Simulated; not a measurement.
# Optical response of BN

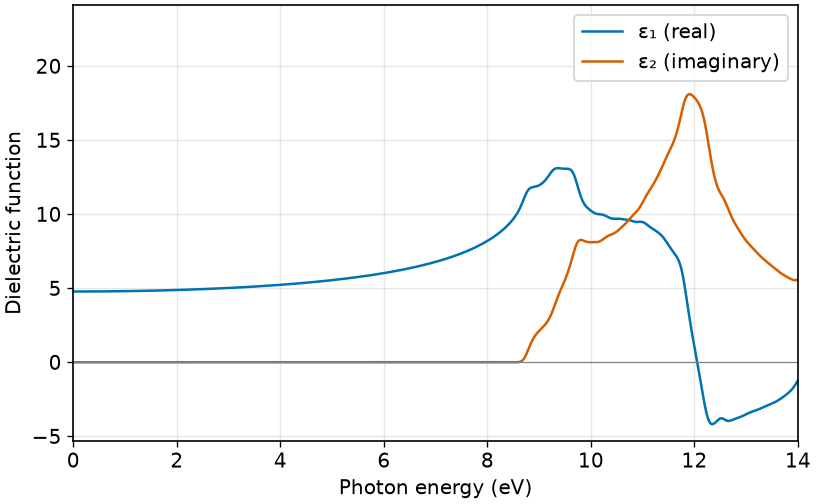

Qingsongite (BN), space group F4̄3m (No. 216), with a = 3.615 Å. The run used PBEsol, for independent particles, on a mesh of 16 × 16 × 16 k-points with the bands interpolated in between, with Gaussian lines of 0.17 eV full width.

The curve of ε₁ starts from ε∞ = 4.78, which gives a refractive index of 2.19 for light well below the gap. ε₂ is largest at 11.9 eV, where it reaches 18.1. ε₁ turns negative at 12.1 eV. The smallest vertical gap is 8.76 eV; what little ε₂ shows below it comes from the line width.

Excitons are missing, so measured absorption is stronger near its onset. Local fields are left out too. The smallest gap of all, 4.28 eV, is indirect; the weak absorption that sets in there needs phonons and is missing here. PBEsol as a rule gives too small gaps, so direct absorption probably starts at a higher energy in the real crystal.

Values given without a source come from calculations.

Measured cost: 16 s on 4 threads of Intel Xeon at 2.50GHz (Skylake/Cascade Lake), shared host (SCF, optical response and bands, PBEsol, BN, 2 atoms, k-mesh 11×11×11, cutoff 420 eV, dense mesh 16×16×16).
